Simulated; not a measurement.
Molecular dynamics, with input and output: CH6OSiSn (part 1 of 2)

The run: molecular dynamics of CH6OSiSn, SMILES [SnH3][CH]1O[SiH2]1. Method and program: RKS BLYP/def2-SVP.

The geometry comes from this level: PBE0-D4/def2-TZVP. Figures and captions count atoms from 1; the log counts them from 0 in places.

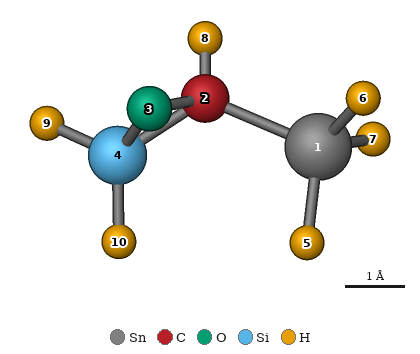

The starting structure (ball-and-stick view, seen at a tilt; atoms are numbered from 1 in the order of the input). Sticks mark near contacts.

### Results in brief

| quantity | value |
| --- | --- |
| outcome | finished |
| mean temperature over the second half | 879 K |
| trajectory | 50 steps, 50 fs |
| ensemble | nvt_nose_hoover |
| temperature in the input | 1500 K |
| time step | 1 fs |
| potential energy (last step) | −16880.3897 eV |
| SCF solution under orbital rotations (last step) | stable |
| largest force (length of the vector) (last step) | 2.813 eV/Å |
| dipole moment (last step) | 1.12 D |
| hardware | 4 threads of Arm Neoverse V1, 23 GiB of memory available, shared host |
| wall time | 50 s (CPU time 3.1 min) |
| peak memory | 0.15 GiB |

### Remarks

So short a trajectory is not equilibrated. The temperature stays far from the 1500 K of the thermostat over the second half: the run isn't equilibrated.

### Input file
```yaml
crystal:
  periodic: [false, false, false]
  atoms:
    - {symbol: Sn, position_ang: [-0.285092, 1.646049, 0.275927]}
    - {symbol: C, position_ang: [-0.355976, -0.485835, 0.458917]}
    - {symbol: O, position_ang: [0.948324, -1.106231, 0.823666]}
    - {symbol: Si, position_ang: [0.455036, -1.633733, -0.673410]}
    - {symbol: H, position_ang: [0.941684, 2.043335, -0.842574]}
    - {symbol: H, position_ang: [0.059791, 2.357124, 1.789117]}
    - {symbol: H, position_ang: [-1.795801, 2.208013, -0.292977]}
    - {symbol: H, position_ang: [-1.167062, -0.868430, 1.080052]}
    - {symbol: H, position_ang: [0.057586, -3.054451, -0.773308]}
    - {symbol: H, position_ang: [1.224712, -1.156942, -1.842410]}
basis:
  gaussian: {orbitals: def2-SVP}
hamiltonian: {xc: {name: BLYP}}
md: {timestep: 1 fs, n_steps: 50, ensemble: nvt_nose_hoover, temperature: 1500, initial_velocities: maxwell_boltzmann, seed: 753}
```

Launched with:
```bash
dft run in.yaml --threads 4 --pin off --events-out ev --progress --plain --max-ram 10444MiB
```

### The program's output
```
Functional definition: BLYP
  name "BLYP"
  cite "Becke, Phys. Rev. A 38, 3098 (1988) doi:10.1103/PhysRevA.38.3098"
  cite "Lee, Yang & Parr, Phys. Rev. B 37, 785 (1988) doi:10.1103/PhysRevB.37.785"
  parameter beta = 0.0042
  parameter a = 0.04918
  parameter b = 0.132
  parameter c = 0.2533
  parameter d = 0.349
  exchange = b88_x(beta = beta)
  correlation = lyp_c(a = a, b = b, c = c, d = d)
1136 factors; their error is unknown
mean field evaluation 1: about -16871.9054 eV, gradient 6.2e1 eV
mean field evaluation 2: about -16806.0172 eV, gradient 1.7e2 eV
mean field evaluation 4: about -16879.9477 eV, gradient 2.4e1 eV
mean field evaluation 8: about -16881.1215 eV, gradient 5.4e-2 eV
mean field evaluation 16: about -16881.0703 eV, gradient 5.7e-5 eV
mean field -16881.07031182 eV, -620.3678915591 hartree, gradient 5.7e-5 eV, S^2 0.000000; 0 other end points of the search recorded, 0 dependent functions left out
the calculation of the forces begins
reference -16881.07069754 eV, -620.3679057340 hartree; 28, 28 occupied and 74, 74 virtual orbitals, 1136 factors
md step     0: t =     0.00 fs  T =  1500.0 K  F+E_penalty+E_count = -16881.07031182 eV  E_kin = 1.551120 eV  conserved = -16879.51919184 eV  (26 SCF iters)
these checks for a lower state are left out or cut short: starts, cluster_reference, orbital_swaps, neighbouring_geometries, increment
1136 factors; their error is unknown
mean field -16881.01132855 eV, -620.3657239637 hartree, gradient 2.6e-5 eV, S^2 0.000000; 0 other end points of the search recorded, 0 dependent functions left out
the calculation of the forces begins
reference -16881.01171657 eV, -620.3657382233 hartree; 28, 28 occupied and 74, 74 virtual orbitals, 1136 factors
md step     1: t =     1.00 fs  T =  1449.2 K  F+E_penalty+E_count = -16881.01132855 eV  E_kin = 1.498594 eV  conserved = -16879.51273602 eV  (29 SCF iters)
[... from here on the SCF iterations and repeated set-up lines of each step are left out, up to the last step ...]
md step     2: t =     2.00 fs  T =  1303.4 K  F+E_penalty+E_count = -16880.85118626 eV  E_kin = 1.347796 eV  conserved = -16879.50340384 eV  (30 SCF iters)
md step     3: t =     3.00 fs  T =  1173.0 K  F+E_penalty+E_count = -16880.71793445 eV  E_kin = 1.212930 eV  conserved = -16879.50506332 eV  (30 SCF iters)
md step     4: t =     4.00 fs  T =  1054.3 K  F+E_penalty+E_count = -16880.59811679 eV  E_kin = 1.090219 eV  conserved = -16879.50804563 eV  (30 SCF iters)
md step     5: t =     5.00 fs  T =   912.4 K  F+E_penalty+E_count = -16880.44838044 eV  E_kin = 0.943543 eV  conserved = -16879.50512477 eV  (30 SCF iters)
md step     6: t =     6.00 fs  T =   775.5 K  F+E_penalty+E_count = -16880.30279436 eV  E_kin = 0.801920 eV  conserved = -16879.50135001 eV  (30 SCF iters)
md step     7: t =     7.00 fs  T =   691.5 K  F+E_penalty+E_count = -16880.21474849 eV  E_kin = 0.715025 eV  conserved = -16879.50043483 eV  (30 SCF iters)
md step     8: t =     8.00 fs  T =   673.4 K  F+E_penalty+E_count = -16880.19821138 eV  E_kin = 0.696321 eV  conserved = -16879.50289724 eV  (30 SCF iters)
md step     9: t =     9.00 fs  T =   686.5 K  F+E_penalty+E_count = -16880.21624654 eV  E_kin = 0.709887 eV  conserved = -16879.50773935 eV  (30 SCF iters)
md step    10: t =    10.00 fs  T =   665.3 K  F+E_penalty+E_count = -16880.19826776 eV  E_kin = 0.687980 eV  conserved = -16879.51211470 eV  (30 SCF iters)
md step    11: t =    11.00 fs  T =   560.0 K  F+E_penalty+E_count = -16880.08765634 eV  E_kin = 0.579034 eV  conserved = -16879.51092401 eV  (30 SCF iters)
md step    12: t =    12.00 fs  T =   405.0 K  F+E_penalty+E_count = -16879.91736691 eV  E_kin = 0.418752 eV  conserved = -16879.50135299 eV  (30 SCF iters)
md step    13: t =    13.00 fs  T =   333.5 K  F+E_penalty+E_count = -16879.83558443 eV  E_kin = 0.344880 eV  conserved = -16879.49383237 eV  (31 SCF iters)
md step    14: t =    14.00 fs  T =   431.7 K  F+E_penalty+E_count = -16879.94515328 eV  E_kin = 0.446450 eV  conserved = -16879.50230017 eV  (30 SCF iters)
md step    15: t =    15.00 fs  T =   598.2 K  F+E_penalty+E_count = -16880.12770328 eV  E_kin = 0.618556 eV  conserved = -16879.51345137 eV  (30 SCF iters)
md step    16: t =    16.00 fs  T =   683.5 K  F+E_penalty+E_count = -16880.21481956 eV  E_kin = 0.706821 eV  conserved = -16879.51326246 eV  (30 SCF iters)
md step    17: t =    17.00 fs  T =   666.2 K  F+E_penalty+E_count = -16880.18968459 eV  E_kin = 0.688892 eV  conserved = -16879.50714418 eV  (29 SCF iters)
md step    18: t =    18.00 fs  T =   618.1 K  F+E_penalty+E_count = -16880.13382588 eV  E_kin = 0.639207 eV  conserved = -16879.50208075 eV  (30 SCF iters)
md step    19: t =    19.00 fs  T =   611.1 K  F+E_penalty+E_count = -16880.12344543 eV  E_kin = 0.631972 eV  conserved = -16879.50007498 eV  (30 SCF iters)
md step    20: t =    20.00 fs  T =   676.2 K  F+E_penalty+E_count = -16880.19042584 eV  E_kin = 0.699250 eV  conserved = -16879.50105267 eV  (30 SCF iters)
md step    21: t =    21.00 fs  T =   798.7 K  F+E_penalty+E_count = -16880.31923924 eV  E_kin = 0.825919 eV  conserved = -16879.50474371 eV  (30 SCF iters)
md step    22: t =    22.00 fs  T =   926.2 K  F+E_penalty+E_count = -16880.45374754 eV  E_kin = 0.957729 eV  conserved = -16879.50933816 eV  (30 SCF iters)
md step    23: t =    23.00 fs  T =  1003.9 K  F+E_penalty+E_count = -16880.53194676 eV  E_kin = 1.038097 eV  conserved = -16879.50937199 eV  (30 SCF iters)
md step    24: t =    24.00 fs  T =  1040.5 K  F+E_penalty+E_count = -16880.56243441 eV  E_kin = 1.075914 eV  conserved = -16879.50445040 eV  (30 SCF iters)
md step    25: t =    25.00 fs  T =  1086.6 K  F+E_penalty+E_count = -16880.61076659 eV  E_kin = 1.123673 eV  conserved = -16879.50760190 eV  (30 SCF iters)
md step    26: t =    26.00 fs  T =  1109.2 K  F+E_penalty+E_count = -16880.63749047 eV  E_kin = 1.147005 eV  conserved = -16879.51372444 eV  (31 SCF iters)
md step    27: t =    27.00 fs  T =  1046.9 K  F+E_penalty+E_count = -16880.56519798 eV  E_kin = 1.082571 eV  conserved = -16879.50861208 eV  (30 SCF iters)
md step    28: t =    28.00 fs  T =   954.3 K  F+E_penalty+E_count = -16880.45890631 eV  E_kin = 0.986814 eV  conserved = -16879.50069525 eV  (30 SCF iters)
md step    29: t =    29.00 fs  T =   926.5 K  F+E_penalty+E_count = -16880.42750231 eV  E_kin = 0.958046 eV  conserved = -16879.50059659 eV  (31 SCF iters)
md step    30: t =    30.00 fs  T =   971.4 K  F+E_penalty+E_count = -16880.47618772 eV  E_kin = 1.004528 eV  conserved = -16879.50544122 eV  (31 SCF iters)
md step    31: t =    31.00 fs  T =  1027.3 K  F+E_penalty+E_count = -16880.53453802 eV  E_kin = 1.062272 eV  conserved = -16879.50890902 eV  (31 SCF iters)
md step    32: t =    32.00 fs  T =  1037.7 K  F+E_penalty+E_count = -16880.54378716 eV  E_kin = 1.073087 eV  conserved = -16879.51037521 eV  (31 SCF iters)
md step    33: t =    33.00 fs  T =   972.8 K  F+E_penalty+E_count = -16880.47463242 eV  E_kin = 1.005960 eV  conserved = -16879.51137320 eV  (31 SCF iters)
md step    34: t =    34.00 fs  T =   824.1 K  F+E_penalty+E_count = -16880.31564554 eV  E_kin = 0.852219 eV  conserved = -16879.50890370 eV  (31 SCF iters)
md step    35: t =    35.00 fs  T =   646.9 K  F+E_penalty+E_count = -16880.11973525 eV  E_kin = 0.668939 eV  conserved = -16879.49862103 eV  (31 SCF iters)
md step    36: t =    36.00 fs  T =   576.7 K  F+E_penalty+E_count = -16880.04026216 eV  E_kin = 0.596375 eV  conserved = -16879.49374319 eV  (31 SCF iters)
md step    37: t =    37.00 fs  T =   667.7 K  F+E_penalty+E_count = -16880.14219576 eV  E_kin = 0.690404 eV  conserved = -16879.50379802 eV  (30 SCF iters)
md step    38: t =    38.00 fs  T =   803.5 K  F+E_penalty+E_count = -16880.28708165 eV  E_kin = 0.830840 eV  conserved = -16879.51088263 eV  (31 SCF iters)
md step    39: t =    39.00 fs  T =   874.1 K  F+E_penalty+E_count = -16880.35677707 eV  E_kin = 0.903876 eV  conserved = -16879.51063633 eV  (31 SCF iters)
md step    40: t =    40.00 fs  T =   863.3 K  F+E_penalty+E_count = -16880.34079157 eV  E_kin = 0.892740 eV  conserved = -16879.50907590 eV  (31 SCF iters)
md step    41: t =    41.00 fs  T =   794.3 K  F+E_penalty+E_count = -16880.26412709 eV  E_kin = 0.821340 eV  conserved = -16879.50703332 eV  (30 SCF iters)
md step    42: t =    42.00 fs  T =   707.2 K  F+E_penalty+E_count = -16880.16680251 eV  E_kin = 0.731278 eV  conserved = -16879.50277051 eV  (29 SCF iters)
md step    43: t =    43.00 fs  T =   666.5 K  F+E_penalty+E_count = -16880.11805296 eV  E_kin = 0.689242 eV  conserved = -16879.49888569 eV  (30 SCF iters)
md step    44: t =    44.00 fs  T =   719.6 K  F+E_penalty+E_count = -16880.17292855 eV  E_kin = 0.744106 eV  conserved = -16879.50183999 eV  (29 SCF iters)
md step    45: t =    45.00 fs  T =   826.1 K  F+E_penalty+E_count = -16880.28769614 eV  E_kin = 0.854250 eV  conserved = -16879.50983918 eV  (31 SCF iters)
md step    46: t =    46.00 fs  T =   895.7 K  F+E_penalty+E_count = -16880.35586151 eV  E_kin = 0.926255 eV  conserved = -16879.50985059 eV  (31 SCF iters)
md step    47: t =    47.00 fs  T =   927.9 K  F+E_penalty+E_count = -16880.37824106 eV  E_kin = 0.959529 eV  conserved = -16879.50312533 eV  (31 SCF iters)
md step    48: t =    48.00 fs  T =   979.9 K  F+E_penalty+E_count = -16880.43176014 eV  E_kin = 1.013320 eV  conserved = -16879.50730406 eV  (30 SCF iters)
md step    49: t =    49.00 fs  T =  1007.1 K  F+E_penalty+E_count = -16880.45990973 eV  E_kin = 1.041375 eV  conserved = -16879.51212042 eV  (30 SCF iters)
these checks for a lower state are left out or cut short: starts, cluster_reference, orbital_swaps, neighbouring_geometries, increment
1136 factors; their error is unknown
mean field -16880.38927958 eV, -620.3428640859 hartree, gradient 9.2e-6 eV, S^2 0.000000; 0 other end points of the search recorded, 0 dependent functions left out
the calculation of the forces begins
reference -16880.38968089 eV, -620.3428788337 hartree; 28, 28 occupied and 74, 74 virtual orbitals, 1136 factors
1136 factors; their error is unknown
mean field evaluation 416: about -16880.4300 eV, gradient 2.0e0 eV
mean field -16880.38927958 eV, -620.3428640859 hartree, gradient 9.2e-6 eV, S^2 0.000000; 1 other end points of the search recorded, 0 dependent functions left out
the calculation of the forces begins
reference -16880.38968089 eV, -620.3428788337 hartree; 28, 28 occupied and 74, 74 virtual orbitals, 1136 factors
md step    50: t =    50.00 fs  T =   947.3 K  F+E_penalty+E_count = -16880.38927958 eV  E_kin = 0.979543 eV  conserved = -16879.50804757 eV  (28 SCF iters)
```

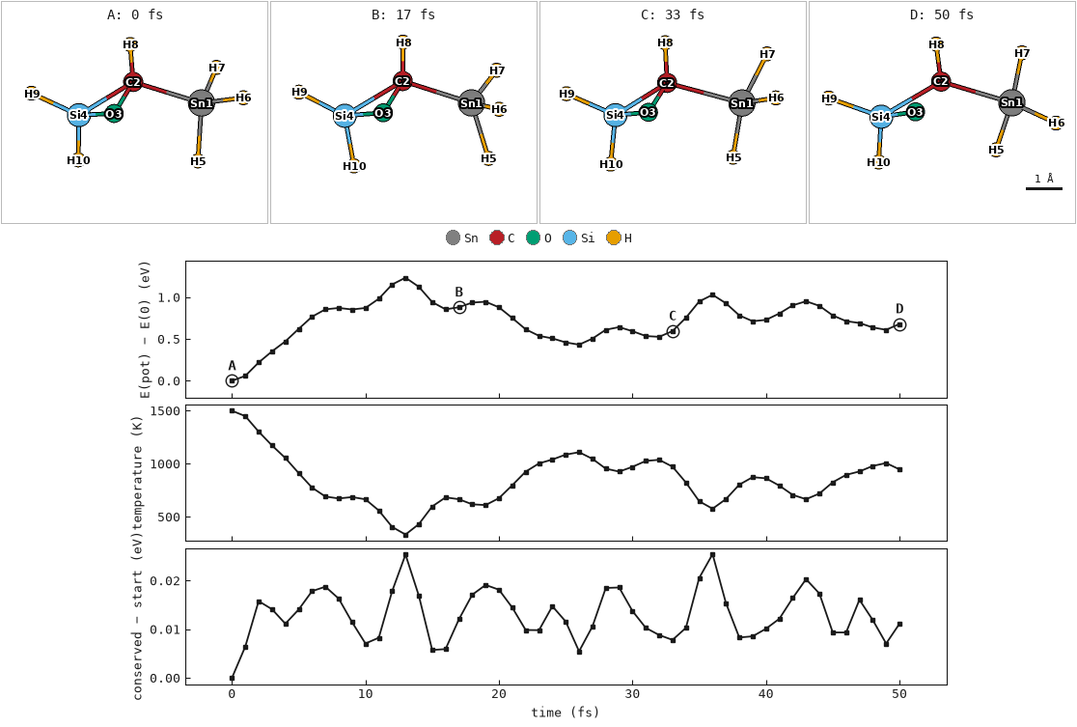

Frames of the molecular dynamics (ball-and-stick, seen at a tilt) above the curves, on which the letters mark them. The trajectory kept here has 51 frames over 50 fs. The temperature starts at 1500 K, ranges from 334 to 1500 K and averages 879 K over the second half. The potential energy ends 0.681 eV above its first value. The conserved quantity stays within 0.025 eV. After an unweighted best fit of the last frame on the first, the root-mean-square displacement is 0.29 Å.

```
Total energy: -16880.38968089 eV, -620.3428788337 hartree
Atom 0 at    -0.300875     1.714880     0.285913 Å, force     0.241298    -0.338986    -1.253550 eV/Å
Atom 1 at    -0.386773    -0.483714     0.428605 Å, force     1.004183    -2.563304     0.579147 eV/Å
Atom 2 at     0.936841    -1.331167     0.884518 Å, force    -0.207880     1.076940    -0.774673 eV/Å
Atom 3 at     0.537669    -1.777539    -0.712303 Å, force    -0.201470    -0.182232    -0.224307 eV/Å
Atom 4 at     0.434440     1.928106    -1.363715 Å, force    -0.225426     0.086208     0.807152 eV/Å
Atom 5 at     0.586615     2.664522     1.453615 Å, force    -0.232476    -0.200991    -0.047066 eV/Å
Atom 6 at    -2.007832     1.980302     0.059311 Å, force     0.067892     0.309897     0.212868 eV/Å
Atom 7 at    -1.163748    -0.956935     1.108739 Å, force     0.209096     0.738085    -0.711866 eV/Å
Atom 8 at     0.315150    -3.369707    -0.748066 Å, force    -0.045148     1.507443    -0.168554 eV/Å
Atom 9 at     1.261885    -1.272017    -2.089075 Å, force    -0.610069    -0.433059     1.580848 eV/Å
Dipole moment:    -0.180831     0.078771    -0.124003 e Å
```

### Trajectory as extended XYZ (Å, eV, eV/Å), 20 of the 51 frames kept, from step=0 to step=50
```
10
Properties=species:S:1:pos:R:3:forces:R:3 step=0 time_fs=0.0 energy=-16881.07031 temperature=1500.0
Sn   -0.2851    1.6460    0.2759   -0.0547   0.3667  -0.0165
C    -0.3560   -0.4858    0.4589   -0.2857   0.1622   0.1269
O     0.9483   -1.1062    0.8237    0.8395   0.2325   1.3276
Si    0.4550   -1.6337   -0.6734   -0.0567  -0.8228  -1.4858
H     0.9417    2.0433   -0.8426    0.2628   0.0929  -0.2250
H     0.0598    2.3571    1.7891    0.0852   0.1596   0.3231
H    -1.7958    2.2080   -0.2930   -0.3256   0.1520  -0.1265
H    -1.1671   -0.8684    1.0801   -0.4928  -0.1723   0.3205
H     0.0576   -3.0545   -0.7733   -0.0826  -0.2435  -0.0290
H     1.2247   -1.1569   -1.8424    0.1107   0.0728  -0.2154
10
Properties=species:S:1:pos:R:3:forces:R:3 step=3 time_fs=3.0 energy=-16880.71793 temperature=1173.0
Sn   -0.2883    1.6467    0.2736    0.1590   1.2646   0.5919
C    -0.3669   -0.4764    0.4950    1.8329   0.1807  -1.9914
O     0.9613   -1.1065    0.8348   -0.0262  -0.1662   0.9423
Si    0.4615   -1.6560   -0.6802   -0.0006  -0.1577  -1.9928
H     0.9275    2.2352   -0.7780    0.2593  -0.0892  -0.3331
H     0.2549    2.3200    1.8531   -0.4345  -0.1816  -0.4865
H    -1.8001    2.2977   -0.3453    0.1232  -0.1116   0.2557
H    -1.2004   -0.7265    1.0766   -1.5510  -1.0725   1.4633
H    -0.0803   -3.1215   -0.9446    0.5981   1.1323   0.3638
H     1.3453   -1.0385   -1.8937   -0.9603  -0.7989   1.1869
```
